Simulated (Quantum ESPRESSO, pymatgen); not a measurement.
# Which functional reproduces the cell of LiNbO3?

A determination of LiNbO3 (doi:10.1107/S0108768193012820, 1994; from the Crystallography Open Database) has the symmetry R3c by its coordinates and, in the standard setting, a = 5.1513 Å, c = 13.8654 Å, at 300 K. Of 4 other database entries left by a screen for date, conditions and known doubts (one for each paper, copies merged, outliers from papers on other subjects dropped), 4 agree within 0.3 % on the edges; their volumes differ by -0.6 to 0.0 %. The database also has entries of this formula in R-3c and R-3, which weren't examined. The runs start from another database entry of the same phase, not among these (a = 5.1516 Å, c = 13.8690 Å). The calculations give a static lattice, without the thermal and zero-point expansion that the measured cell holds, so a cell somewhat smaller than measured can be the better one. How near does each level of theory come, and at what cost?

Main program and level: Quantum ESPRESSO 7.5; plane-wave DFT, scalar-relativistic, without spin-orbit coupling; levels PBE, PBEsol, LDA, vdW-DF-cx, rVV10 and rev-vdW-DF2, program as each step says.

## Step 1: Starting point

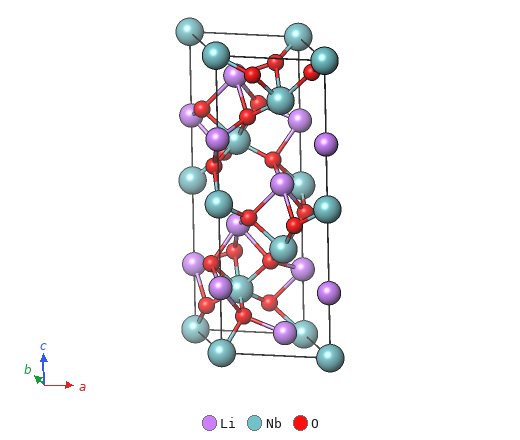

The starting structure, seen slightly off an axis (lithium purple, niobium teal, oxygen red). This picture shows the conventional cell, with its axes. Bonds to atoms that aren't drawn are left out. Some periodic images of atoms are drawn too.

## Step 2: PBE, the base run (Quantum ESPRESSO, GBRV 1.5 ultrasoft)

PBE is the base level; it sets the cell against which the other runs are read. The cutoff is 544 eV.

pw.in reads:

```
&control
  calculation = 'vc-relax'
  pseudo_dir = './'
  outdir = './tmp'
  disk_io = 'none'
  tstress = .true.
  tprnfor = .true.
  forc_conv_thr = 3.89e-04
  etot_conv_thr = 1.0e-4
  nstep = 60
/
&system
  ibrav = 0
  nat = 10
  ntyp = 3
  ecutwfc = 40
  ecutrho = 240
  occupations = 'smearing'
  smearing = 'fd'
  degauss = 0.00367
/
&electrons
  conv_thr = 5.0e-08
  mixing_beta = 0.4
  electron_maxstep = 120
/
&ions
/
&cell
  press_conv_thr = 0.15
/
ATOMIC_SPECIES
  Li 6.940 li_pbe_v1.4.uspp.F.UPF
  Nb 92.906 nb_pbe_v1.uspp.F.UPF
  O 15.999 o_pbe_v1.2.uspp.F.UPF
CELL_PARAMETERS angstrom
  2.57580000 1.48713882 4.62300000
  -2.57580000 1.48713882 4.62300000
  0.00000000 -2.97427765 4.62300000
ATOMIC_POSITIONS crystal
  Li 0.28150000 0.28150000 0.28150000
  Li 0.78150000 0.78150000 0.78150000
  Nb 0.00005500 0.00005500 0.00005500
  Nb 0.50005500 0.50005500 0.50005500
  O 0.11231000 0.35836000 0.71959000
  O 0.71959000 0.11231000 0.35836000
  O 0.35836000 0.71959000 0.11231000
  O 0.21959000 0.85836000 0.61231000
  O 0.85836000 0.61231000 0.21959000
  O 0.61231000 0.21959000 0.85836000
K_POINTS automatic
  6 6 6 0 0 0
```

Started as:

```console
> OMP_NUM_THREADS=1 mpirun -n 4 pw.x -nk 4 -in pw.in > pw.x.log
```

The log of the run:

```text
Program PWSCF v.7.5 starts

     This program is part of the open-source Quantum ESPRESSO suite
     for quantum simulation of materials; please cite
         "P. Giannozzi et al., J. Phys.:Condens. Matter 21 395502 (2009);
         "P. Giannozzi et al., J. Phys.:Condens. Matter 29 465901 (2017);
         "P. Giannozzi et al., J. Chem. Phys. 152 154105 (2020);
          URL
     in publications or presentations arising from this work. More details at

     Parallel version (MPI & OpenMP), running on       4 processor cores
     Number of MPI processes:                 4
     Threads/MPI process:                     1

     MPI processes distributed on     1 nodes
     18909 MiB available memory on the printing compute node when the environment starts

     Current dimensions of program PWSCF are:
     Max number of different atomic species (ntypx) = 10
     Max number of k-points (npk) =  40000
     Max angular momentum in pseudopotentials (lmaxx) =  4
     Message from routine setup:
     using ibrav=0 with symmetry is DISCOURAGED, use correct ibrav instead

     K-points division:     npool     =       4
     Subspace diagonalization in iterative solution of the eigenvalue problem:
     a serial algorithm will be used

     G-vector sticks info
     --------------------
     sticks:   dense  smooth     PW     G-vecs:    dense   smooth      PW
     Sum        1701    1131    343                45037    24515    4105

     Using Slab Decomposition

     bravais-lattice index     =            0
     lattice parameter (alat)  =      10.3881  a.u.
     unit-cell volume          =     717.0268 (a.u.)^3
     number of atoms/cell      =           10
     number of atomic types    =            3
     number of electrons       =        68.00
     number of Kohn-Sham states=           41
     kinetic-energy cutoff     =      40.0000  Ry
     charge density cutoff     =     240.0000  Ry
     scf convergence threshold =      5.0E-08
     mixing beta               =       0.4000
     number of iterations used =            8  plain     mixing
     energy convergence thresh.=      1.0E-04
     force convergence thresh. =      3.9E-04
     press convergence thresh. =      1.5E-01
     Exchange-correlation= SLA  PW   PBE  PBE
                           (   1   4   3   4   0   0   0)
     nstep                     =           60

     celldm(1)=  10.388073  celldm(2)=   0.000000  celldm(3)=   0.000000
     celldm(4)=   0.000000  celldm(5)=   0.000000  celldm(6)=   0.000000

     crystal axes: (cart. coord. in units of alat)
               a(1) = (   0.468572   0.270530   0.840984 )
               a(2) = (  -0.468572   0.270530   0.840984 )
               a(3) = (   0.000000  -0.541060   0.840984 )

     reciprocal axes: (cart. coord. in units 2 pi/alat)
               b(1) = (  1.067073  0.616075  0.396361 )
               b(2) = ( -1.067073  0.616075  0.396361 )
               b(3) = (  0.000000 -1.232149  0.396361 )

     PseudoPot. # 1 for Li read from file:
     ./li_pbe_v1.4.uspp.F.UPF
     Pseudo is Ultrasoft, Zval =  3.0
     Generated by new atomic code, or converted to UPF format
     Using radial grid of  751 points,  5 beta functions with:
                l(1) =   0
                l(2) =   0
                l(3) =   0
                l(4) =   1
                l(5) =   1
     Q(r) pseudized with 10 coefficients,  rinner =    1.150   1.150   1.150

     PseudoPot. # 2 for Nb read from file:
     ./nb_pbe_v1.uspp.F.UPF
     Pseudo is Ultrasoft + core correction, Zval = 13.0
     Generated by new atomic code, or converted to UPF format
     Using radial grid of  887 points,  6 beta functions with:
                l(1) =   0
                l(2) =   0
                l(3) =   1
                l(4) =   1
                l(5) =   2
[...]
Q(r) pseudized with  6 coefficients,  rinner =    1.000   1.000   1.000
                                                       1.000   1.000

     PseudoPot. # 3 for O  read from file:
     ./o_pbe_v1.2.uspp.F.UPF
     Pseudo is Ultrasoft + core correction, Zval =  6.0
     Generated by new atomic code, or converted to UPF format
     Using radial grid of  737 points,  5 beta functions with:
[...]
Q(r) pseudized with  8 coefficients,  rinner =    0.900   0.900   0.900
                                                       0.900   0.900

     atomic species   valence    mass     pseudopotential
     Li                3.00     6.94000     Li( 1.00)
     Nb               13.00    92.90600     Nb( 1.00)
     O                 6.00    15.99900     O ( 1.00)

      6 Sym. Ops. (no inversion) found ( 3 have fractional translation)

   Cartesian axes

     site n.     atom                  positions (alat units)
         1        Li     tau(   1) = (   0.0000000  -0.0000000   0.7102110  )
         2        Li     tau(   2) = (  -0.0000000  -0.0000000   1.9716871  )
         3        Nb     tau(   3) = (  -0.0000000  -0.0000000   0.0001388  )
         4        Nb     tau(   4) = (   0.0000000  -0.0000000   1.2616148  )
         5        O      tau(   5) = (  -0.1152921  -0.2620110   1.0009897  )
         6        O      tau(   6) = (   0.2845542   0.0311596   1.0009897  )
[...]
Pseudo is Ultrasoft + core correction, Zval = 13.0
     Generated by new atomic code, or converted to UPF format
     Using radial grid of  887 points,  6 beta functions with:
[...]
Q(r) pseudized with  6 coefficients,  rinner =    1.000   1.000   1.000
                                                       1.000   1.000

     PseudoPot. # 3 for O  read from file:
     ./o_pbe_v1.2.uspp.F.UPF
     Pseudo is Ultrasoft + core correction, Zval =  6.0
     Generated by new atomic code, or converted to UPF format
     Using radial grid of  737 points,  5 beta functions with:
                l(1) =   0
                l(2) =   0
                l(3) =   1
                l(4) =   1
                l(5) =   2
     Q(r) pseudized with  8 coefficients,  rinner =    0.900   0.900   0.900
                                                       0.900   0.900

     atomic species   valence    mass     pseudopotential
     Li                3.00     6.94000     Li( 1.00)
     Nb               13.00    92.90600     Nb( 1.00)
     O                 6.00    15.99900     O ( 1.00)

      6 Sym. Ops. (no inversion) found ( 3 have fractional translation)

   Cartesian axes

     site n.     atom                  positions (alat units)
         1        Li     tau(   1) = (  -0.0000000  -0.0000000   0.7180538  )
         2        Li     tau(   2) = (  -0.0000000  -0.0000000   1.9929800  )
         3        Nb     tau(   3) = (   0.0000000  -0.0000000   0.0009072  )
         4        Nb     tau(   4) = (   0.0000000  -0.0000000   1.2758333  )
         5        O      tau(   5) = (  -0.1168813  -0.2654014   1.0113166  )
         6        O      tau(   6) = (   0.2882850   0.0314785   1.0113166  )
         7        O      tau(   7) = (  -0.1714037   0.2339229   1.0113166  )
         8        O      tau(   8) = (  -0.3007649  -0.0386838   1.4362919  )
         9        O      tau(   9) = (   0.1168813   0.2798119   1.4362919  )
        10        O      tau(  10) = (   0.1838836  -0.2411281   1.4362919  )

     number of k points=    32  Fermi-Dirac smearing, width (Ry)=  0.0037
     [... k-point list left out ...]

     Dense  grid:    46183 G-vectors     FFT dimensions: (  54,  54,  54)

     Smooth grid:    25103 G-vectors     FFT dimensions: (  48,  48,  48)

     Estimated max dynamical RAM per process >     101.16 MB

     Estimated total dynamical RAM >     370.83 MB

     Check: negative core charge=   -0.000004

     Initial potential from superposition of free atoms

     starting charge      67.0930, renormalised to      68.0000
     Starting wfcs are   60 randomized atomic wfcs

[...]
per-process dynamical memory:    79.7 Mb

     Self-consistent Calculation

[...]
c_bands:  1 eigenvalues not converged
     c_bands:  1 eigenvalues not converged
[...]
total energy              =    -459.63114652 Ry
[...]
iteration #  9     ecut=    40.00 Ry     beta= 0.40
     Davidson diagonalization with overlap
     ethr =  4.01E-08,  avg # of iterations =  2.0

     total cpu time spent up to now is      246.6 secs

     total energy              =    -459.63115190 Ry
     estimated scf accuracy    <       0.00000018 Ry

     iteration # 10     ecut=    40.00 Ry     beta= 0.40
     Davidson diagonalization with overlap
     c_bands:  1 eigenvalues not converged
     ethr =  2.62E-10,  avg # of iterations =  7.0

     total cpu time spent up to now is      250.9 secs

     total energy              =    -459.63115212 Ry
     estimated scf accuracy    <       0.00000034 Ry

     iteration # 11     ecut=    40.00 Ry     beta= 0.40
     Davidson diagonalization with overlap
     ethr =  2.62E-10,  avg # of iterations =  2.4

     total cpu time spent up to now is      253.8 secs

     total energy              =    -459.63115219 Ry
     estimated scf accuracy    <          9.6E-09 Ry

     iteration # 12     ecut=    40.00 Ry     beta= 0.40
     Davidson diagonalization with overlap
     ethr =  1.41E-11,  avg # of iterations =  3.2

     total cpu time spent up to now is      256.9 secs

     total energy              =    -459.63115220 Ry
     estimated scf accuracy    <          8.3E-10 Ry

     iteration # 13     ecut=    40.00 Ry     beta= 0.40
     Davidson diagonalization with overlap
     ethr =  1.22E-12,  avg # of iterations =  3.2

     total cpu time spent up to now is      259.9 secs

     End of self-consistent calculation
     [... eigenvalues left out ...]
     the Fermi energy is     8.4619 ev

!    total energy              =    -459.63115220 Ry
     estimated scf accuracy    <          2.7E-10 Ry
     smearing contrib. (-TS)   =      -0.00000000 Ry
     internal energy E=F+TS    =    -459.63115220 Ry

     The total energy is F=E-TS. E is the sum of the following terms:
     one-electron contribution =    -153.94163532 Ry
     hartree contribution      =     107.83799747 Ry
     xc contribution           =     -87.57625434 Ry
     ewald contribution        =    -325.95126001 Ry

     convergence has been achieved in  13 iterations

     Forces acting on atoms (cartesian axes, Ry/au):

[...]
atom    6 type  3   force =     0.00003144   -0.00003145   -0.00003605
     atom    7 type  3   force =     0.00001152    0.00004296   -0.00003605
     atom    8 type  3   force =    -0.00001152    0.00004296   -0.00003605
     atom    9 type  3   force =     0.00004296   -0.00001150   -0.00003605
     atom   10 type  3   force =    -0.00003144   -0.00003145   -0.00003605

     Total force =     0.000189     Total SCF correction =     0.000019
     SCF correction compared to forces is large: reduce conv_thr to get better values

     Computing stress (Cartesian axis) and pressure

          total   stress  (Ry/bohr**3)                   (kbar)     P=        0.33
   0.00000218   0.00000000   0.00000000            0.32        0.00        0.00
   0.00000000   0.00000218   0.00000000            0.00        0.32        0.00
   0.00000000   0.00000000   0.00000239            0.00        0.00        0.35

     Message from routine punch:
     Nothing written, as per user request (disk_io='none')

     [... timings left out ...]
=------------------------------------------------------------------------------=
   JOB DONE.
=------------------------------------------------------------------------------=
```

It took 4.4 min on 4 MPI ranks of Arm Neoverse V1, shared host; peak memory 0.53 GiB.

Step by step:

| step | energy less that of the first step (eV) | largest force (eV/Å) | volume (Å³) |
| --- | --- | --- | --- |
| 1 | 0.0000 | 0.2231 | 106.25 |
| 2 | -0.0330 | 0.2167 | 108.92 |
| 3 | -0.0382 | 0.1038 | 108.63 |
| 4 | -0.0403 | 0.0227 | 108.76 |
| 5 | -0.0407 | 0.0128 | 108.97 |
| 6 | -0.0408 | 0.0078 | 109.06 |
| 7 | -0.0408 | 0.0052 | 109.06 |
| 8 | -0.0408 | 0.0032 | 109.06 |
| 9 | -0.0408 | 0.0025 | 109.05 |
| 10 | -0.0408 | 0.0019 | 109.04 |
| 11 | -0.0418 | 0.0023 | 109.04 |

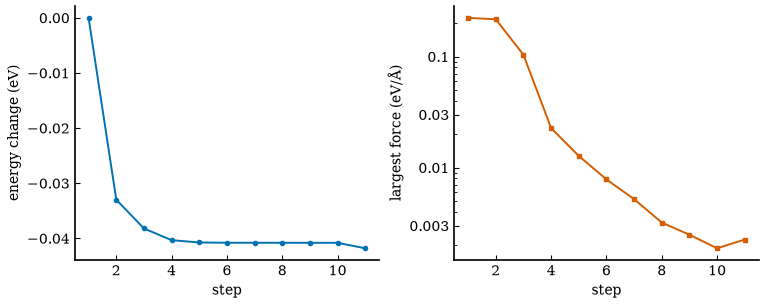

Energy and largest force along the relaxation.

| conventional cell, symmetrised | before | after | change |
| --- | --- | --- | --- |
| a (Å) | 5.152 | 5.191 | +0.8 % |
| b (Å) | 5.152 | 5.191 | +0.8 % |
| c (Å) | 13.869 | 14.017 | +1.1 % |
| volume (Å³/atom) | 10.63 | 10.90 | +2.6 % |

The relaxed structure:

```
Li Nb O
1.0
     2.59557    1.49855    4.67229
    -2.59557    1.49855    4.67229
     0.00000   -2.99711    4.67229
Li Nb O
2 2 6
Direct
  0.28161 0.28161 0.28161
  0.78161 0.78161 0.78161
  0.00036 0.00036 0.00036
  0.50036 0.50036 0.50036
  0.11059 0.35813 0.72114
  0.72114 0.11059 0.35813
  0.35813 0.72114 0.11059
  0.22114 0.85813 0.61059
  0.85813 0.61059 0.22114
  0.61059 0.22114 0.85813
```

Quantum ESPRESSO ends a cell relaxation with one calculation on a basis chosen anew, whose energy isn't comparable with those of the walk. The program keeps the symmetry of the start, so no distortion to lower symmetry was tested.

Conventional cell: a = 5.1912 Å (+0.77 %), c = 14.0169 Å (+1.09 %); volume 10.904 Å³ an atom.

PBE: volume error +2.7 %.

## Step 3: PBEsol

PBEsol was built with lattice constants of solids in mind.

pw.in, as its differences from that of step 2:

```diff
@@ -32,5 +32,5 @@
 ATOMIC_SPECIES
-  Li 6.940 li_pbe_v1.4.uspp.F.UPF
-  Nb 92.906 nb_pbe_v1.uspp.F.UPF
-  O 15.999 o_pbe_v1.2.uspp.F.UPF
+  Li 6.940 li_pbesol_v1.4.uspp.F.UPF
+  Nb 92.906 nb_pbesol_v1.uspp.F.UPF
+  O 15.999 o_pbesol_v1.2.uspp.F.UPF
 CELL_PARAMETERS angstrom
```

The log of the run:

```text
[banner, memory and clock lines left out]
Program PWSCF v.7.5 starts

          URL

     Message from routine setup:
     using ibrav=0 with symmetry is DISCOURAGED, use correct ibrav instead

     G-vector sticks info

     bravais-lattice index     =            0
     lattice parameter (alat)  =      10.3881  a.u.
     unit-cell volume          =     717.0268 (a.u.)^3
     number of atoms/cell      =           10
[...]
SCF correction compared to forces is large: reduce conv_thr to get better values

     Computing stress (Cartesian axis) and pressure

          total   stress  (Ry/bohr**3)                   (kbar)     P=       -0.05
[...]
-0.00000000  -0.00000008  -0.00000000           -0.00       -0.01       -0.00
  -0.00000000  -0.00000000  -0.00000093           -0.00       -0.00       -0.14

     Message from routine punch:
     Nothing written, as per user request (disk_io='none')

     [... timings left out ...]
[key lines of the parts left out:]
!    total energy              =    -459.01228700 Ry
the Fermi energy is     8.8848 ev
convergence has been achieved in  12 iterations
```

Wall time 5.1 min (4 MPI ranks); peak memory 0.53 GiB.

Conventional cell: a = 5.1353 Å (-0.31 %), c = 13.8289 Å (-0.26 %); volume 10.528 Å³ an atom.

PBEsol: volume error -0.9 %, against +2.7 % for PBE; the edges move by 1.34 % at most.

## Step 4: LDA

LDA binds too strongly as a rule, so it should give a small cell.

pw.in, as its differences from that of step 3:

```diff
@@ -32,5 +32,5 @@
 ATOMIC_SPECIES
-  Li 6.940 li_pbesol_v1.4.uspp.F.UPF
-  Nb 92.906 nb_pbesol_v1.uspp.F.UPF
-  O 15.999 o_pbesol_v1.2.uspp.F.UPF
+  Li 6.940 li_lda_v1.4.uspp.F.UPF
+  Nb 92.906 nb_lda_v1.uspp.F.UPF
+  O 15.999 o_lda_v1.2.uspp.F.UPF
 CELL_PARAMETERS angstrom
```

The log of the run:

```text
[banner, memory and clock lines left out]
Program PWSCF v.7.5 starts

          URL

     Message from routine setup:
     using ibrav=0 with symmetry is DISCOURAGED, use correct ibrav instead

     G-vector sticks info

     bravais-lattice index     =            0
     lattice parameter (alat)  =      10.3881  a.u.
     unit-cell volume          =     717.0268 (a.u.)^3
     number of atoms/cell      =           10
[...]
Total force =     0.000467     Total SCF correction =     0.000006

     Computing stress (Cartesian axis) and pressure

          total   stress  (Ry/bohr**3)                   (kbar)     P=        0.00
[...]
-0.00000000   0.00000035   0.00000000           -0.00        0.05        0.00
  -0.00000000   0.00000000  -0.00000069           -0.00        0.00       -0.10

     Message from routine punch:
     Nothing written, as per user request (disk_io='none')

     [... timings left out ...]
[key lines of the parts left out:]
!    total energy              =    -459.57274009 Ry
the Fermi energy is     9.3019 ev
convergence has been achieved in  13 iterations
```

Run time: 5.8 min. Hardware: 4 MPI ranks; peak memory 0.53 GiB; 23 min of CPU time.

Conventional cell: a = 5.0707 Å (-1.56 %), c = 13.6929 Å (-1.24 %); volume 10.163 Å³ an atom.

LDA: volume error -4.3 %, against +2.7 % for PBE; the edges move by 2.32 % at most.

[end of part 1 of 2]

[Logs are printed without paths, hosts, clocks, repeated set-up lines and the standing remarks that a program may print on its own settings, such as how far it seeks lower states.]

[Hosts, paths, dates, database ids (printed as entryN), source tags and the programs' standing remarks are cut or masked in the printed files.]

[Quantum ESPRESSO's closing line is left out.]
